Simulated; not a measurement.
# Electronic density of states of 1T-TiS₂ bilayer

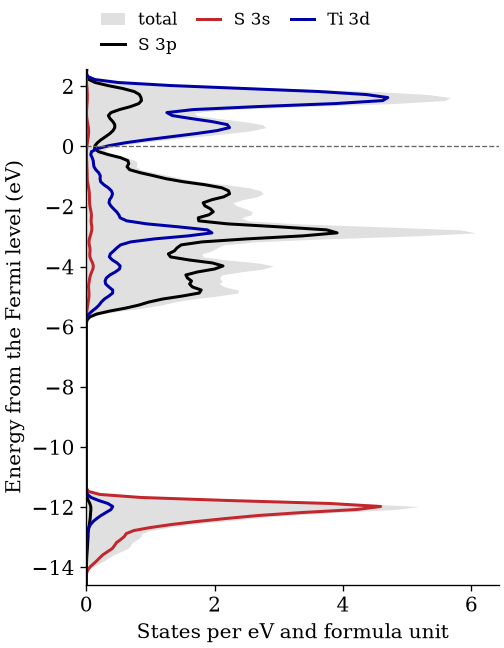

1T-TiS₂ bilayer, with a = 3.412 Å in the plane. Calculated with the PBEsol functional (a plane-wave cutoff of 420 eV and 12 × 12 × 1 k-points). The curves are smoothed (Gaussian, σ = 0.11 eV). Zero is the Fermi level.

At the Fermi level lie 0.47 states per eV and formula unit, mostly Ti 3d (69 %) with S 3p (25 %). That is read off the smoothed curve; the run's unsmoothed value, 0.39, hangs more on the mesh. The highest peak of filled states in the plot, at about −2.9 eV, is mostly S 3p (66 %) with Ti 3d (31 %).

By the usual oxidation states every shell is full or empty here, so PBEsol may have closed a gap that the real material has.

The run (SCF, states at listed k-points, fields at the nuclei and DOS, PBEsol, TiS2, 6 atoms, k-mesh 12×12×1, cutoff 420 eV) took 14 s on 4 threads of Intel Xeon at 2.70GHz, shared host.
